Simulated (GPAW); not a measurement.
# Electron bands of MgF₂

MgF₂ (space group P4₂/mnm, No. 136), with a = 4.625 Å and c = 3.052 Å. These bands were calculated in GPAW with the LDA functional (a plane-wave cutoff of 600 eV). Dots are the computed points. Zero is the top of the valence band.

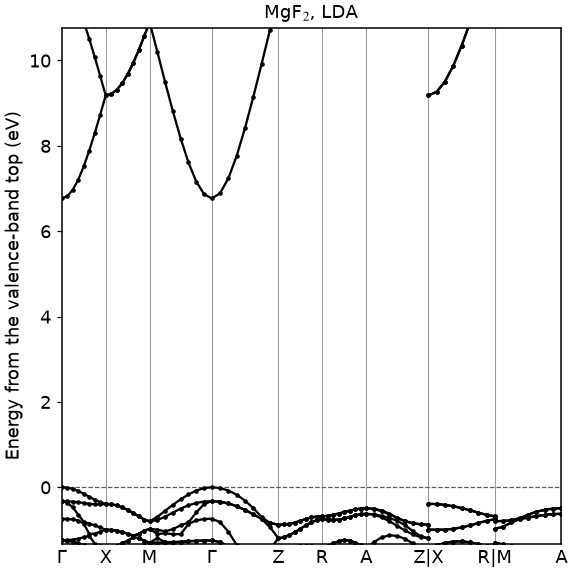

Both band edges lie at Γ on this path. The smallest gap on the path, 6.77 eV, is a vertical one to within 0.01 eV. Gaps from LDA tend to fall short of measured ones, often by a third or more.

| point | highest filled (eV) | lowest empty (eV) | difference (eV) |
| --- | --- | --- | --- |
| Γ | 0.00 | 6.77 | 6.77 |
| X | −0.39 | 9.18 | 9.57 |
| M | −0.80 | 10.90 | 11.70 |
| Z | −0.88 | 11.50 | 12.38 |
| R | −0.68 | 12.38 | 13.06 |
| A | −0.49 | 12.90 | 13.40 |

Some of these levels lie outside the frame of the plot.

Wall times in the study that this comes from, which may hold more runs than are used here (GPAW, LDA, MgF2, 6 atoms, cutoff 600 eV), all on 8 MPI ranks of Arm Neoverse V1, shared host:

| run | k-mesh | wall time |
| --- | --- | --- |
| SCF | 6×6×8 | 18 s |
| bands | – | 23 s |

Each time is that of one step. Some steps read the files of earlier runs, which need not all be listed here.
